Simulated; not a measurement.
**Al2O3: deformation potentials from strained cells**

Wanted: volume and shear deformation potentials of Al2O3, with elastic constants from the same runs. The cell was relaxed beforehand at this level; its volume lies 1.1 % over that of the starting entry.

Program: an electronic-structure code. Level of theory: DFT PBEsol, scalar-relativistic, plane waves, PAW; PAW set soft_1. Results are calculated unless marked as measured.

### 1. The structure

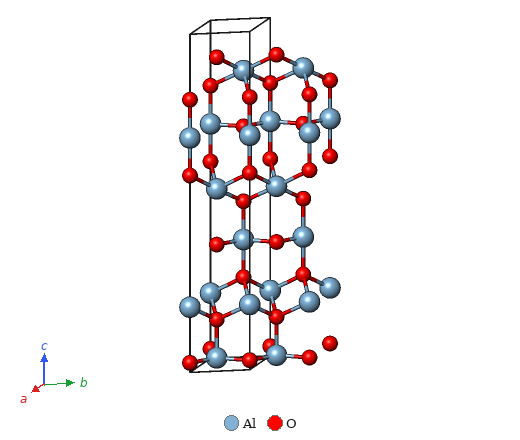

Start, viewed slightly off an axis; aluminium light blue, oxygen red. 1×2×1 cells are drawn. This picture shows the conventional cell, with its axes. Bonds to atoms that aren't drawn are left out. Some periodic images of atoms are drawn too.

### 2. Tight relaxation

The runs that follow take small differences, which need a base closer to rest than an ordinary relaxation gives.

Input file input.yaml:

```yaml
crystal:
  lattice:
    - [1.5078621311, 0.8705646073, 5.7734325052]
    - [-1.5078621311, 0.8705646073, 5.7734325052]
    - [0.0, -1.7411292146, 5.7734325052]
  atoms:
    - { symbol: Al, position: [0.8070660531, 0.8070660531, 0.8070660531] }
    - { symbol: Al, position: [0.3067221269, 0.3067221269, 0.3067221269] }
    - { symbol: O, position: [0.971787525, 0.971787525, 0.971787525] }
    - { symbol: O, position: [0.4178877967, 0.4178877967, 0.4178877967] }
    - { symbol: O, position: [0.1935354783, 0.1935354783, 0.1935354783] }
kpoints:
  mp_grid: { grid: [9, 9, 9] }
hamiltonian:
  xc: pbesol
  pseudopotentials: { kind: paw, paw: { folder: soft_1 }, xc_functional: pbe }
scf:
  occupations: { method: fixed }
output:
  forces: true
  stress: true
  eigenvalues: true
basis:
  ecutwfc: 600.0
relax:
  adjacent_minimum: "off"
  f_tol: 0.001
  max_steps: 60
  cell: { stress_tol: 0.01 }
```

The run is started by

```bash
> dft run input.yaml --threads 4 --pin off --max-ram 16384MiB --backend cpu --events-out ev --progress --plain --runs-dir out
```

Numbers of over 12 decimals in the logs are rounded to 6 here.

The program printed:

```text
[...]
cell:  # Å, volume = 45.4709 Å³
    - [1.507870, 0.870569, 5.773177]
    - [-1.507870, 0.870569, 5.773177]
    - [0, -1.741138, 5.773177]
  atoms:
    - { symbol: Al, position: [0.807066, 0.807066, 0.807066] }
    - { symbol: Al, position: [0.306715, 0.306715, 0.306715] }
    - { symbol: O, position: [0.971790, 0.971790, 0.971790] }
    - { symbol: O, position: [0.417886, 0.417886, 0.417886] }
    - { symbol: O, position: [0.193541, 0.193541, 0.193541] }
[key lines of the parts left out:]
SCF converged after 6 iterations
Free energy (F): -2738.917400 eV
Fermi energy:    7.574407 eV
P = ⅓ Tr σ = 0.0018 GPa (0.018 kbar)
```

The job ended after 10 s (4 threads of Arm Neoverse V2, shared host; peak memory 0.45 GiB; 39 s of CPU time).

Little changed from the start: no atom moved by 0.005 Å and no cell edge by 0.1 %.

This step gave:

| Item | Value |
| --- | --- |
| free energy | -2738.9174 eV |
| pressure | 0.001813 GPa |
| energy per atom | -547.7835 eV |
| volume per atom | 9.094 Å³/atom |
| VBM k | 0, 0, 0 |
| CBM k | 0, 0, 0 |
| gap on the ground-state mesh | 4.075 eV |
| direct gap on the ground-state mesh | 4.075 eV |

### 3. Effective masses

Central differences along 13 directions give the curvature at each extremum. Two step lengths are used, which the caption names.

Input file input.yaml:

```yaml
crystal:
  lattice:
    - [1.507869918, 0.870569103, 5.7731772362]
    - [-1.507869918, 0.870569103, 5.7731772362]
    - [0.0, -1.7411382061, 5.7731772362]
  atoms:
    - { symbol: Al, position: [0.8070664647, 0.8070664647, 0.8070664647] }
    - { symbol: Al, position: [0.3067149152, 0.3067149152, 0.3067149152] }
    - { symbol: O, position: [0.9717903814, 0.9717903814, 0.9717903814] }
    - { symbol: O, position: [0.4178860894, 0.4178860894, 0.4178860894] }
    - { symbol: O, position: [0.1935411292, 0.1935411292, 0.1935411292] }
kpoints:
  mp_grid: { grid: [9, 9, 9] }
hamiltonian:
  xc: pbesol
  pseudopotentials: { kind: paw, paw: { folder: soft_1 }, xc_functional: pbe }
scf:
  occupations: { method: gaussian, width: 0.01 }
  n_extra_bands: 11
output:
  eigenvalues: true
  eigenstates:
    kpoints:
      - [0.0, 0.0, 0.0]
      - [0.00191988, -0.00191988, 0.0]
      - [0.001108443, 0.001108443, -0.002216886]
      - [0.007350638, 0.007350638, 0.007350638]
      - [0.002141347, -0.000573772, -0.001567575]
      - [0.000573772, -0.002141347, 0.001567575]
      - [0.006555246, 0.003840126, 0.005197686]
      - [-0.003840126, -0.006555246, -0.005197686]
      [... 151 more points cut here ...]
basis:
  ecutwfc: 600.0
checkpoint:
  read: start.run
  write: ck
  compress: false
  write_wavefunctions: false
  write_every: 100000
```

The program printed:

```text
Warning: checkpoint.read: basis.xc_grid differs: saved 2, current 1 (points along each axis for each point of the dense box; where the key is left out runs that use forces, runs that use the stress, dielectric runs by a finite field, finite-displacement phonons, runs of phonons.displacement_patterns under a GGA or a meta-GGA, phonons by method: dfpt, dielectric runs by the response, runs on support functions, runs on [...]
[...]
--- Band table (eV; the first three rows and the last of 85) ---
  k-point 0: bands = [... 8 lower, 5.6555, 6.5461, 6.5461, 7.5744, 11.6491, 15.0735, 15.2331, 19.8655, ... 7 higher]
  k-point 1: bands = [... 8 lower, 5.5068, 6.1061, 6.5580, 7.4081, 12.3388, 15.3759, 15.6022, 19.4056, ... 7 higher]
  k-point 2: bands = [... 8 lower, 5.1824, 5.7941, 6.5444, 7.0231, 13.5817, 15.6163, 16.5301, 18.7208, ... 7 higher]
  k-point 84: bands = [... 8 lower, 5.6100, 6.1235, 6.4734, 6.8045, 13.3774, 14.2431, 15.5695, 19.4264, ... 7 higher]
[key lines of the parts left out:]
SCF converged after 6 iterations
Free energy (F): -2738.917371 eV
Fermi energy:    9.611758 eV
```

The job ended after 6.4 s (4 threads; peak memory 0.45 GiB; 25 s of CPU time).

This step gave:

- gap: 4.075 eV
- least direct gap at the extrema: 4.075 eV

Principal masses from central differences at 0.008 and 0.03 1/Å; none where several bands meet, where no mass tensor could be fitted or where the gap at the point is too small for a parabola. Band extrema:

```
      band            point      k1    k2       k3  valleys in the zone  degeneracy  E - E_VBM (eV)  direct gap there (eV)  m1 (m_e)  m2 (m_e)  m3 (m_e)  DOS mass of one valley (m_e)  conductivity mass (m_e)  non-parabolicity (1/eV)
conduction                Γ       0     0        0                    1           1           4.075                  4.075     0.341     0.341      0.39                         0.357                    0.356                        -
   valence                Γ       0     0        0                    1           1               0                  4.075     0.369      1.61      1.61                         0.987                    0.759                        -
   valence  (0.34,0.5,0.66)  0.3388  -0.5  -0.3388                    6           1         -0.5318                  7.224     0.914      3.47      5.85                          2.65                     1.93                        -
```

The refined gap is 4.075 eV, within a few meV of the value on the ground-state mesh.

### 4. Strained cell: uniform, +0.5 %

Uniform scaling of the cell gives the volume potentials and the stiffness against it.

The cell differs from the one that the last finished run ended in (a 6.030 → 6.060 Å, b 6.030 → 6.060 Å, c 6.030 → 6.060 Å).

Input file input.yaml:

```yaml
crystal:
  lattice:
    - [1.5154092676, 0.8749219486, 5.8020431224]
    - [-1.5154092676, 0.8749219486, 5.8020431224]
    - [0.0, -1.7498438971, 5.8020431224]
  atoms:
    - { symbol: Al, position: [0.8070664647, 0.8070664647, 0.8070664647] }
    - { symbol: Al, position: [0.3067149152, 0.3067149152, 0.3067149152] }
    - { symbol: O, position: [0.9717903814, 0.9717903814, 0.9717903814] }
    - { symbol: O, position: [0.4178860894, 0.4178860894, 0.4178860894] }
    - { symbol: O, position: [0.1935411292, 0.1935411292, 0.1935411292] }
kpoints:
  mp_grid: { grid: [6, 6, 6] }
hamiltonian:
  xc: pbesol
  pseudopotentials: { kind: paw, paw: { folder: soft_1 }, xc_functional: pbe }
scf:
  occupations: { method: gaussian, width: 0.01 }
  n_extra_bands: 7
output:
  forces: true
  stress: true
  eigenvalues: true
  eigenstates: { kpoints: [[0.0, 0.0, 0.0], [0.0, 0.0, 0.0]] }
  write_potential: true
  volumetric_format: npy
basis:
  ecutwfc: 600.0
relax:
  adjacent_minimum: "off"
  f_tol: 0.002
  max_steps: 30
```

The program printed:

```text
[...]
--- Relaxed structure (4 steps of the walk, 4 accepted, 0 SCFs on fresh bases) ---
  F+E_penalty+E_count = -2738.91018711 eV   max|allowed force component| = 7.599e-4 eV/Å
  atoms:
    - { symbol: Al, position: [0.807080, 0.807080, 0.807080] }
    - { symbol: Al, position: [0.306755, 0.306755, 0.306755] }
    - { symbol: O, position: [0.971784, 0.971784, 0.971784] }
    - { symbol: O, position: [0.417930, 0.417930, 0.417930] }
    - { symbol: O, position: [0.193451, 0.193451, 0.193451] }
[key lines of the parts left out:]
SCF converged after 6 iterations
Free energy (F): -2738.910187 eV
Fermi energy:    9.356233 eV
P = ⅓ Tr σ = -3.2391 GPa (-32.391 kbar)
```

The job ended after 4.5 s (4 threads; peak memory 0.4 GiB; 16 s of CPU time).

No atom moved by 0.005 Å in the relaxation.

From the run's Fermi level; bands 1 to 12 are filled. Levels at the listed points:

```
k1  k2  k3  band 10 (eV)  band 11 (eV)  band 12 (eV)  band 13 (eV)  band 14 (eV)  band 15 (eV)
 0   0   0        -2.979        -2.979        -1.972         1.972          5.43         5.577
 0   0   0        -2.979        -2.979        -1.972         1.972          5.43         5.577
```

The pressure is -3.24 GPa.

### 5. Strained cell: uniform, -0.5 %

The same strain reversed: the difference of the two runs gives the linear term.

The cell differs from the one that the last finished run ended in (a 6.060 → 6.000 Å, b 6.060 → 6.000 Å, c 6.060 → 6.000 Å).

Changes to input.yaml since step 4:

```diff
@@ -2,5 +2,5 @@
   lattice:
-    - [1.5154092676, 0.8749219486, 5.8020431224]
-    - [-1.5154092676, 0.8749219486, 5.8020431224]
-    - [0.0, -1.7498438971, 5.8020431224]
+    - [1.5003305684, 0.8662162575, 5.74431135]
+    - [-1.5003305684, 0.8662162575, 5.74431135]
+    - [0.0, -1.7324325151, 5.74431135]
   atoms:
```

The program printed:

```text
[...]
Crystal: 5 atoms, lattice volume = 44.792 Å³
Basis set: ecut = 600 eV, 1451 PW (Γ), FFT grids on a1−a2, a2, −a2+a3, exchange–correlation on 48×96×48 points (8 copies of the dense FFT grid, shifted against one another)
Bands: 19, of which v1, the nominal top of the filled ones, is band 12 counted from 1 (11 counted from 0)
Symmetry: 6 space group operations
[...]
--- Relaxed structure (6 steps of the walk, 5 accepted, 0 SCFs on fresh bases) ---
  F+E_penalty+E_count = -2738.90996285 eV   max|allowed force component| = 7.434e-5 eV/Å
  atoms:
    - { symbol: Al, position: [0.807043, 0.807043, 0.807043] }
    - { symbol: Al, position: [0.306666, 0.306666, 0.306666] }
    - { symbol: O, position: [0.971813, 0.971813, 0.971813] }
    - { symbol: O, position: [0.417846, 0.417846, 0.417846] }
    - { symbol: O, position: [0.193630, 0.193630, 0.193630] }
[key lines of the parts left out:]
SCF converged after 6 iterations
Free energy (F): -2738.909963 eV
Fermi energy:    9.872113 eV
P = ⅓ Tr σ = 3.4579 GPa (34.579 kbar)
```

It took 6.2 s on 4 threads; peak memory 0.39 GiB.

Hardly anything moved in the relaxation; the energy changed by under 0.2 meV an atom.

From the run's Fermi level; bands 1 to 12 are filled. Levels at the listed points:

```
k1  k2  k3  band 10 (eV)  band 11 (eV)  band 12 (eV)  band 13 (eV)  band 14 (eV)  band 15 (eV)
 0   0   0        -3.154        -3.154        -2.103         2.103         5.484         5.675
 0   0   0        -3.154        -3.154        -2.103         2.103         5.484         5.675
```

The pressure is 3.46 GPa.

### 6. Strained cell: along x, +0.5 %

A stretch along x gives the potentials and stresses for that axis.

Changes to input.yaml since step 5:

```diff
@@ -2,5 +2,5 @@
   lattice:
-    - [1.5003305684, 0.8662162575, 5.74431135]
-    - [-1.5003305684, 0.8662162575, 5.74431135]
-    - [0.0, -1.7324325151, 5.74431135]
+    - [1.5154092676, 0.870569103, 5.7731772362]
+    - [-1.5154092676, 0.870569103, 5.7731772362]
+    - [0.0, -1.7411382061, 5.7731772362]
   atoms:
```

The program printed:

```text
[...]
Crystal: 5 atoms, lattice volume = 45.698 Å³
Basis set: ecut = 600 eV, 1503 PW (Γ), FFT grids on a1−a2, a2, −a2+a3, exchange–correlation on 50×100×50 points (8 copies of the dense FFT grid, shifted against one another)
Bands: 19, of which v1, the nominal top of the filled ones, is band 12 counted from 1 (11 counted from 0)
Symmetry: 2 space group operations
[...]
--- Relaxed structure (5 steps of the walk, 5 accepted, 0 SCFs on fresh bases) ---
  F+E_penalty+E_count = -2738.91586418 eV   max|allowed force component| = 8.826e-4 eV/Å
  atoms:
    - { symbol: Al, position: [0.807352, 0.807352, 0.806569] }
    - { symbol: Al, position: [0.306557, 0.306557, 0.307013] }
    - { symbol: O, position: [0.970848, 0.970848, 0.973633] }
    - { symbol: O, position: [0.418578, 0.418578, 0.416627] }
    - { symbol: O, position: [0.193664, 0.193664, 0.193157] }
[key lines of the parts left out:]
SCF converged after 6 iterations
Free energy (F): -2738.915864 eV
Fermi energy:    9.525901 eV
P = ⅓ Tr σ = -1.1591 GPa (-11.591 kbar)
```

It took 10 s on 4 threads; peak memory 0.44 GiB.

Hardly anything moved in the relaxation; the energy changed by under 0.2 meV an atom.

From the run's Fermi level; bands 1 to 12 are filled. Levels at the listed points:

```
k1  k2  k3  band 10 (eV)  band 11 (eV)  band 12 (eV)  band 13 (eV)  band 14 (eV)  band 15 (eV)
 0   0   0        -3.046        -3.043        -2.011         2.011         5.447         5.604
 0   0   0        -3.046        -3.043        -2.011         2.011         5.447         5.604
```

### 7. Strained cell: along x, -0.5 %

The opposite sign, so that central differences cancel the even orders.

Changes to input.yaml since step 6:

```diff
@@ -2,4 +2,4 @@
   lattice:
-    - [1.5154092676, 0.870569103, 5.7731772362]
-    - [-1.5154092676, 0.870569103, 5.7731772362]
+    - [1.5003305684, 0.870569103, 5.7731772362]
+    - [-1.5003305684, 0.870569103, 5.7731772362]
     - [0.0, -1.7411382061, 5.7731772362]
```

The program printed:

```text
[...]
Crystal: 5 atoms, lattice volume = 45.244 Å³
Basis set: ecut = 600 eV, 1461 PW (Γ), FFT grids on a1−a2, a2, −a2+a3, exchange–correlation on 48×100×50 points (8 copies of the dense FFT grid, shifted against one another)
Bands: 19, of which v1, the nominal top of the filled ones, is band 12 counted from 1 (11 counted from 0)
Symmetry: 2 space group operations
[...]
--- Relaxed structure (5 steps of the walk, 5 accepted, 0 SCFs on fresh bases) ---
  F+E_penalty+E_count = -2738.91582064 eV   max|allowed force component| = 3.903e-4 eV/Å
  atoms:
    - { symbol: Al, position: [0.806765, 0.806765, 0.807579] }
    - { symbol: Al, position: [0.306853, 0.306853, 0.306430] }
    - { symbol: O, position: [0.972741, 0.972741, 0.969956] }
    - { symbol: O, position: [0.417223, 0.417223, 0.419096] }
    - { symbol: O, position: [0.193417, 0.193417, 0.193938] }
[key lines of the parts left out:]
SCF converged after 6 iterations
Free energy (F): -2738.915821 eV
Fermi energy:    9.698422 eV
P = ⅓ Tr σ = 1.1925 GPa (11.925 kbar)
```

The job ended after 10 s (4 threads; peak memory 0.43 GiB).

No atom moved by 0.005 Å in the relaxation.

From the run's Fermi level; bands 1 to 12 are filled. Levels at the listed points:

| k1 | k2 | k3 | band 10 (eV) | band 11 (eV) | band 12 (eV) | band 13 (eV) | band 14 (eV) | band 15 (eV) |
| --- | --- | --- | --- | --- | --- | --- | --- | --- |
| 0 | 0 | 0 | -3.089 | -3.084 | -2.064 | 2.064 | 5.476 | 5.639 |
| 0 | 0 | 0 | -3.089 | -3.084 | -2.064 | 2.064 | 5.476 | 5.639 |

[end of part 1 of 2]

[Launcher and loader lines and one remark on files are left out of these logs.]

[Logs are printed without paths, hosts, clocks, repeated set-up lines and the standing remarks that a program may print on its own settings, such as how far it seeks lower states.]

[Hosts, paths, dates, database ids (printed as entryN), source tags and the programs' standing remarks are cut or masked in the printed files.]
